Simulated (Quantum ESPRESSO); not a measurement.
# Al2CoO4: spin-resolved density of states, part 2 of 2

Aim: the densities of states of Al2CoO4 in the lowest state of several starts.

Quantum ESPRESSO 7.5; PBE with U = 3.5 eV on Co d (ortho-atomic projectors); plane waves with GBRV 1.5 PBE potentials, no spin-orbit coupling.

So far, absolute magnetization (μB): step 2 (the magnetic state) 5.97.

## (3) Projected density of states

Level of this step: PBE with U = 3.5 eV on Co d (ortho-atomic projectors); plane waves with GBRV 1.5 PBE potentials, no spin-orbit coupling, projections on orthogonalised atomic orbitals (Quantum ESPRESSO).

Contents of projwfc.in:

```
&PROJWFC
  prefix = 'pwscf'
  outdir = './tmp'
  filpdos = 'pdos'
  ngauss = 0
  degauss = 0.01
  DeltaE = 0.05
  Emin = 1.84
  Emax = 15.84
/
```

Started as:

```
$ OMP_NUM_THREADS=1 mpirun -n 2 projwfc.x -nk 2 -in projwfc.in > projwfc.out
```

What it wrote:

```text
[banner, memory and clock lines left out]
Program PROJWFC v.7.5 starts

     [... lines left out ...]
     IMPORTANT: XC functional enforced from input :
     Exchange-correlation= PBE
                           (   1   4   3   4   0   0   0)
     Any further DFT definition will be discarded
     Please, verify this is what you really want

     G-vector sticks info

     Check: negative core charge=   -0.000013

     Gaussian broadening (read from input): ngauss,degauss=   0    0.010000

     Calling projwave ....

  Problem Sizes
  natomwfc =           74
  nbnd     =           67
  nkstot   =           32
  npwx     =         3839
  nkb      =          176

     Atomic states used for projection
     (read from pseudopotential files):

     state #   1: atom   1 (Al ), wfc  1 (l=0 m= 1)
     state #   2: atom   1 (Al ), wfc  2 (l=1 m= 1)
     state #   3: atom   1 (Al ), wfc  2 (l=1 m= 2)
     state #   4: atom   1 (Al ), wfc  2 (l=1 m= 3)
     state #   5: atom   2 (Al ), wfc  1 (l=0 m= 1)
     state #   6: atom   2 (Al ), wfc  2 (l=1 m= 1)
     state #   7: atom   2 (Al ), wfc  2 (l=1 m= 2)
     state #   8: atom   2 (Al ), wfc  2 (l=1 m= 3)
     state #   9: atom   3 (Al ), wfc  1 (l=0 m= 1)
     state #  10: atom   3 (Al ), wfc  2 (l=1 m= 1)
     state #  11: atom   3 (Al ), wfc  2 (l=1 m= 2)
     state #  12: atom   3 (Al ), wfc  2 (l=1 m= 3)
     state #  13: atom   4 (Al ), wfc  1 (l=0 m= 1)
     state #  14: atom   4 (Al ), wfc  2 (l=1 m= 1)
     state #  15: atom   4 (Al ), wfc  2 (l=1 m= 2)
     state #  16: atom   4 (Al ), wfc  2 (l=1 m= 3)
     state #  17: atom   5 (Co1), wfc  1 (l=0 m= 1)
     state #  18: atom   5 (Co1), wfc  2 (l=1 m= 1)
     state #  19: atom   5 (Co1), wfc  2 (l=1 m= 2)
     state #  20: atom   5 (Co1), wfc  2 (l=1 m= 3)
     state #  21: atom   5 (Co1), wfc  3 (l=2 m= 1)
     state #  22: atom   5 (Co1), wfc  3 (l=2 m= 2)
     state #  23: atom   5 (Co1), wfc  3 (l=2 m= 3)
     state #  24: atom   5 (Co1), wfc  3 (l=2 m= 4)
     state #  25: atom   5 (Co1), wfc  3 (l=2 m= 5)
     state #  26: atom   5 (Co1), wfc  4 (l=0 m= 1)
     state #  27: atom   5 (Co1), wfc  5 (l=1 m= 1)
     state #  28: atom   5 (Co1), wfc  5 (l=1 m= 2)
     state #  29: atom   5 (Co1), wfc  5 (l=1 m= 3)
     state #  30: atom   6 (Co2), wfc  1 (l=0 m= 1)
     state #  31: atom   6 (Co2), wfc  2 (l=1 m= 1)
     state #  32: atom   6 (Co2), wfc  2 (l=1 m= 2)
     state #  33: atom   6 (Co2), wfc  2 (l=1 m= 3)
     state #  34: atom   6 (Co2), wfc  3 (l=2 m= 1)
     state #  35: atom   6 (Co2), wfc  3 (l=2 m= 2)
     state #  36: atom   6 (Co2), wfc  3 (l=2 m= 3)
     state #  37: atom   6 (Co2), wfc  3 (l=2 m= 4)
     state #  38: atom   6 (Co2), wfc  3 (l=2 m= 5)
     state #  39: atom   6 (Co2), wfc  4 (l=0 m= 1)
     state #  40: atom   6 (Co2), wfc  5 (l=1 m= 1)
     state #  41: atom   6 (Co2), wfc  5 (l=1 m= 2)
     state #  42: atom   6 (Co2), wfc  5 (l=1 m= 3)
     state #  43: atom   7 (O  ), wfc  1 (l=0 m= 1)
     state #  44: atom   7 (O  ), wfc  2 (l=1 m= 1)
     state #  45: atom   7 (O  ), wfc  2 (l=1 m= 2)
     state #  46: atom   7 (O  ), wfc  2 (l=1 m= 3)
     state #  47: atom   8 (O  ), wfc  1 (l=0 m= 1)
     state #  48: atom   8 (O  ), wfc  2 (l=1 m= 1)
     state #  49: atom   8 (O  ), wfc  2 (l=1 m= 2)
     state #  50: atom   8 (O  ), wfc  2 (l=1 m= 3)
     state #  51: atom   9 (O  ), wfc  1 (l=0 m= 1)
     state #  52: atom   9 (O  ), wfc  2 (l=1 m= 1)
     state #  53: atom   9 (O  ), wfc  2 (l=1 m= 2)
     state #  54: atom   9 (O  ), wfc  2 (l=1 m= 3)
     state #  55: atom  10 (O  ), wfc  1 (l=0 m= 1)
     state #  56: atom  10 (O  ), wfc  2 (l=1 m= 1)
     state #  57: atom  10 (O  ), wfc  2 (l=1 m= 2)
     state #  58: atom  10 (O  ), wfc  2 (l=1 m= 3)
     state #  59: atom  11 (O  ), wfc  1 (l=0 m= 1)
     state #  60: atom  11 (O  ), wfc  2 (l=1 m= 1)
     state #  61: atom  11 (O  ), wfc  2 (l=1 m= 2)
     state #  62: atom  11 (O  ), wfc  2 (l=1 m= 3)
     state #  63: atom  12 (O  ), wfc  1 (l=0 m= 1)
     state #  64: atom  12 (O  ), wfc  2 (l=1 m= 1)
     state #  65: atom  12 (O  ), wfc  2 (l=1 m= 2)
     state #  66: atom  12 (O  ), wfc  2 (l=1 m= 3)
     state #  67: atom  13 (O  ), wfc  1 (l=0 m= 1)
     state #  68: atom  13 (O  ), wfc  2 (l=1 m= 1)
     state #  69: atom  13 (O  ), wfc  2 (l=1 m= 2)
     state #  70: atom  13 (O  ), wfc  2 (l=1 m= 3)
     state #  71: atom  14 (O  ), wfc  1 (l=0 m= 1)
     state #  72: atom  14 (O  ), wfc  2 (l=1 m= 1)
     state #  73: atom  14 (O  ), wfc  2 (l=1 m= 2)
     state #  74: atom  14 (O  ), wfc  2 (l=1 m= 3)

 [... projections of the bands left out ...]

Lowdin Charges:

     Atom #   1: total charge =   1.7248, s =  0.4813, p =  1.2436, d =  0.0000,
                 spin up      =   0.8624, s =  0.2406,
                 spin up      =   0.8624, p =  0.6218, pz=  0.2073, px=  0.2073, py=  0.2073,
                 spin up      =   0.8624, d =  0.0000, dz2=  0.0000, dxz=  0.0000, dyz=  0.0000, dx2-y2=  0.0000, dxy=  0.0000,
                 spin down    =   0.8624, s =  0.2406,
                 spin down    =   0.8624, p =  0.6218, pz=  0.2073, px=  0.2073, py=  0.2073,
                 spin down    =   0.8624, d =  0.0000, dz2=  0.0000, dxz=  0.0000, dyz=  0.0000, dx2-y2=  0.0000, dxy=  0.0000,
                 polarization =   0.0000, s =  0.0000, p =  0.0000, d =  0.0000,
     Atom #   2: total charge =   1.7248, s =  0.4813, p =  1.2436, d =  0.0000,
                 spin up      =   0.8624, s =  0.2406,
                 spin up      =   0.8624, p =  0.6218, pz=  0.2073, px=  0.2073, py=  0.2073,
                 spin up      =   0.8624, d =  0.0000, dz2=  0.0000, dxz=  0.0000, dyz=  0.0000, dx2-y2=  0.0000, dxy=  0.0000,
                 spin down    =   0.8624, s =  0.2406,
                 spin down    =   0.8624, p =  0.6218, pz=  0.2073, px=  0.2073, py=  0.2073,
                 spin down    =   0.8624, d =  0.0000, dz2=  0.0000, dxz=  0.0000, dyz=  0.0000, dx2-y2=  0.0000, dxy=  0.0000,
                 polarization =   0.0000, s =  0.0000, p =  0.0000, d =  0.0000,
     Atom #   3: total charge =   1.7248, s =  0.4813, p =  1.2436, d =  0.0000,
                 spin up      =   0.8624, s =  0.2406,
                 spin up      =   0.8624, p =  0.6218, pz=  0.2073, px=  0.2073, py=  0.2073,
                 spin up      =   0.8624, d =  0.0000, dz2=  0.0000, dxz=  0.0000, dyz=  0.0000, dx2-y2=  0.0000, dxy=  0.0000,
                 spin down    =   0.8624, s =  0.2406,
                 spin down    =   0.8624, p =  0.6218, pz=  0.2073, px=  0.2073, py=  0.2073,
                 spin down    =   0.8624, d =  0.0000, dz2=  0.0000, dxz=  0.0000, dyz=  0.0000, dx2-y2=  0.0000, dxy=  0.0000,
                 polarization =   0.0000, s =  0.0000, p =  0.0000, d =  0.0000,
     Atom #   4: total charge =   1.7248, s =  0.4813, p =  1.2436, d =  0.0000,
                 spin up      =   0.8624, s =  0.2406,
                 spin up      =   0.8624, p =  0.6218, pz=  0.2073, px=  0.2073, py=  0.2073,
                 spin up      =   0.8624, d =  0.0000, dz2=  0.0000, dxz=  0.0000, dyz=  0.0000, dx2-y2=  0.0000, dxy=  0.0000,
                 spin down    =   0.8624, s =  0.2406,
                 spin down    =   0.8624, p =  0.6218, pz=  0.2073, px=  0.2073, py=  0.2073,
                 spin down    =   0.8624, d =  0.0000, dz2=  0.0000, dxz=  0.0000, dyz=  0.0000, dx2-y2=  0.0000, dxy=  0.0000,
                 polarization =   0.0000, s =  0.0000, p =  0.0000, d =  0.0000,
     Atom #   5: total charge =  16.5732, s =  2.3982, p =  6.9236, d =  7.2514,
                 spin up      =   9.6717, s =  1.2086,
                 spin up      =   9.6717, p =  3.5074, pz=  1.1691, px=  1.1691, py=  1.1691,
                 spin up      =   9.6717, d =  4.9557, dz2=  0.9970, dxz=  0.9872, dyz=  0.9872, dx2-y2=  0.9970, dxy=  0.9872,
                 spin down    =   6.9015, s =  1.1896,
                 spin down    =   6.9015, p =  3.4162, pz=  1.1387, px=  1.1387, py=  1.1387,
                 spin down    =   6.9015, d =  2.2957, dz2=  0.9917, dxz=  0.1041, dyz=  0.1041, dx2-y2=  0.9917, dxy=  0.1041,
                 polarization =   2.7703, s =  0.0191, p =  0.0911, d =  2.6601,
     Atom #   6: total charge =  16.5732, s =  2.3982, p =  6.9236, d =  7.2514,
                 spin up      =   6.9015, s =  1.1896,
                 spin up      =   6.9015, p =  3.4162, pz=  1.1387, px=  1.1387, py=  1.1387,
                 spin up      =   6.9015, d =  2.2957, dz2=  0.9917, dxz=  0.1041, dyz=  0.1041, dx2-y2=  0.9917, dxy=  0.1041,
                 spin down    =   9.6717, s =  1.2086,
                 spin down    =   9.6717, p =  3.5074, pz=  1.1691, px=  1.1691, py=  1.1691,
                 spin down    =   9.6717, d =  4.9557, dz2=  0.9970, dxz=  0.9872, dyz=  0.9872, dx2-y2=  0.9970, dxy=  0.9872,
                 polarization =  -2.7703, s = -0.0191, p = -0.0911, d = -2.6601,
     Atom #   7: total charge =   6.6911, s =  1.6023, p =  5.0887, d =  0.0000,
                 spin up      =   3.3192, s =  0.7989,
                 spin up      =   3.3192, p =  2.5203, pz=  0.8401, px=  0.8401, py=  0.8401,
                 spin up      =   3.3192, d =  0.0000, dz2=  0.0000, dxz=  0.0000, dyz=  0.0000, dx2-y2=  0.0000, dxy=  0.0000,
                 spin down    =   3.3719, s =  0.8034,
                 spin down    =   3.3719, p =  2.5684, pz=  0.8561, px=  0.8561, py=  0.8561,
                 spin down    =   3.3719, d =  0.0000, dz2=  0.0000, dxz=  0.0000, dyz=  0.0000, dx2-y2=  0.0000, dxy=  0.0000,
                 polarization =  -0.0526, s = -0.0045, p = -0.0481, d =  0.0000,
     Atom #   8: total charge =   6.6911, s =  1.6023, p =  5.0887, d =  0.0000,
                 spin up      =   3.3719, s =  0.8034,
                 spin up      =   3.3719, p =  2.5684, pz=  0.8561, px=  0.8561, py=  0.8561,
                 spin up      =   3.3719, d =  0.0000, dz2=  0.0000, dxz=  0.0000, dyz=  0.0000, dx2-y2=  0.0000, dxy=  0.0000,
                 spin down    =   3.3192, s =  0.7989,
                 spin down    =   3.3192, p =  2.5203, pz=  0.8401, px=  0.8401, py=  0.8401,
                 spin down    =   3.3192, d =  0.0000, dz2=  0.0000, dxz=  0.0000, dyz=  0.0000, dx2-y2=  0.0000, dxy=  0.0000,
                 polarization =   0.0526, s =  0.0045, p =  0.0481, d =  0.0000,
     Atom #   9: total charge =   6.6911, s =  1.6023, p =  5.0887, d =  0.0000,
                 spin up      =   3.3192, s =  0.7989,
                 spin up      =   3.3192, p =  2.5203, pz=  0.8401, px=  0.8401, py=  0.8401,
                 spin up      =   3.3192, d =  0.0000, dz2=  0.0000, dxz=  0.0000, dyz=  0.0000, dx2-y2=  0.0000, dxy=  0.0000,
                 spin down    =   3.3719, s =  0.8034,
                 spin down    =   3.3719, p =  2.5684, pz=  0.8561, px=  0.8561, py=  0.8561,
                 spin down    =   3.3719, d =  0.0000, dz2=  0.0000, dxz=  0.0000, dyz=  0.0000, dx2-y2=  0.0000, dxy=  0.0000,
                 polarization =  -0.0526, s = -0.0045, p = -0.0481, d =  0.0000,
     Atom #  10: total charge =   6.6911, s =  1.6023, p =  5.0887, d =  0.0000,
                 spin up      =   3.3192, s =  0.7989,
```

Wall time 3.2 s (2 MPI ranks of Arm Neoverse V2, shared host); peak memory 0.18 GiB.

The density of states has structure finer than the step of the table below, so its rows give means over 1 eV, whole bins alone (the curve runs from -9.00 to 5.05 eV). Peaks (eV: height): up = down -6.6: 8.03, -4.1: 9.96, -2.4: 6.04, 1.8: 7.9; Al1 p up = Al1 p down -7.5: 0.134, -6.5: 0.102, -5.1: 0.0749, -4.6: 0.0639; Co5 d up -6.6: 2.98, -5.1: 1.29, -4.2: 1.61, -2.6: 1.25; Co5 d down -2.3: 3.72, 1.8: 6.5; Co6 d up -2.3: 3.72, 1.8: 6.5.

Gaussian broadening of 0.136 eV on the SCF mesh. Table of density of states by energy, zero at the Fermi level; means over each step; 7 of 8 lines; values in states/eV/cell:

```
energy (eV)  up = down  Al1 p up = Al1 p down  Co5 d up  Co5 d down  Co6 d up  Co6 d down  O7 p up
         -8       5.03                 0.0834     0.411      0.0705    0.0705       0.411    0.426
         -7       3.60                 0.0725     0.828      0.0543    0.0543       0.828    0.264
         -6       4.03                 0.0593     0.837      0.0629    0.0629       0.837    0.300
         -5       5.16                 0.0600     0.778       0.243     0.243       0.778    0.537
         -4       7.01                 0.0343      1.02       0.296     0.296        1.02    0.804
         -3       2.79                0.00933     0.786       0.104     0.104       0.786   0.0416
         -2       2.59                0.00492     0.180        1.44      1.44       0.180    0.103
         -1          0                      0         0           0         0           0        0
          0          0                      0         0           0         0           0        0
          1      0.119                 3.4e-4    1.0e-4       0.102     0.102      1.0e-4  0.00118
          2       2.91                0.00503   0.00504        2.40      2.40     0.00504   0.0515
          3      0.215                0.00721    3.8e-5     0.00142   0.00143      3.8e-5  0.00296
          4      0.406                 0.0212    3.8e-4     0.00705   0.00705      3.8e-4  0.00768
```

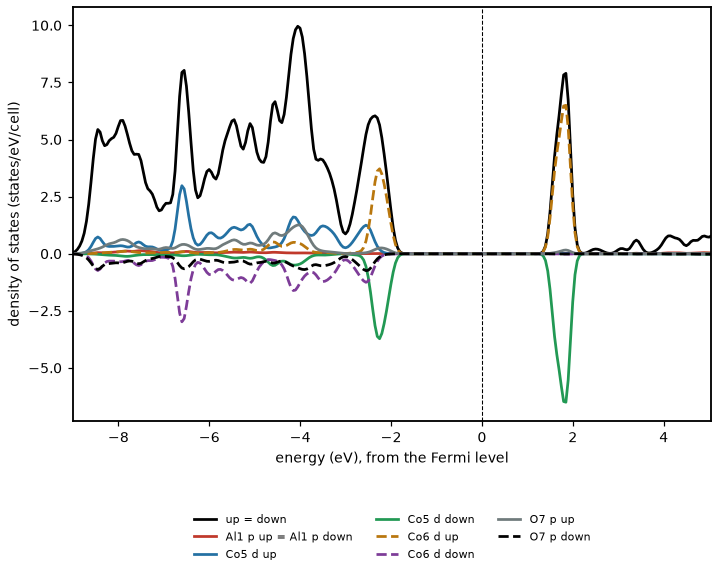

Density of states, plotted against energy. Down spins are drawn negative.

## (4) Results

| Item | Value |
| --- | --- |
| state | antiferromagnetic |
| largest moment in a sphere | 2.47 μB |

The most distinct maxima of the density of states (up = down) lie at -6.55, -5.45, -4.05, -2.35 and 1.85 eV, the highest at -4.05 eV. These are Kohn–Sham states without spin–orbit coupling, on the mesh of the self-consistent run. The moments are opposed on like sites, so the totals of the two spins are equal and the projections on single atoms show the splitting.

[Logs and program files are shortened in this print: banners, set-up blocks, solver, clock and traceback lines can be left out without a mark of their own.]

[Logs are printed without paths, hosts, clocks, repeated set-up lines and the standing remarks that a program may print on its own settings, such as how far it seeks lower states.]

[Hosts, paths, dates, database ids (printed as entryN), source tags and the programs' standing remarks are cut or masked in the printed files.]

[Where a cell is said to come from a database of computed structures, the database is the Materials Project.]
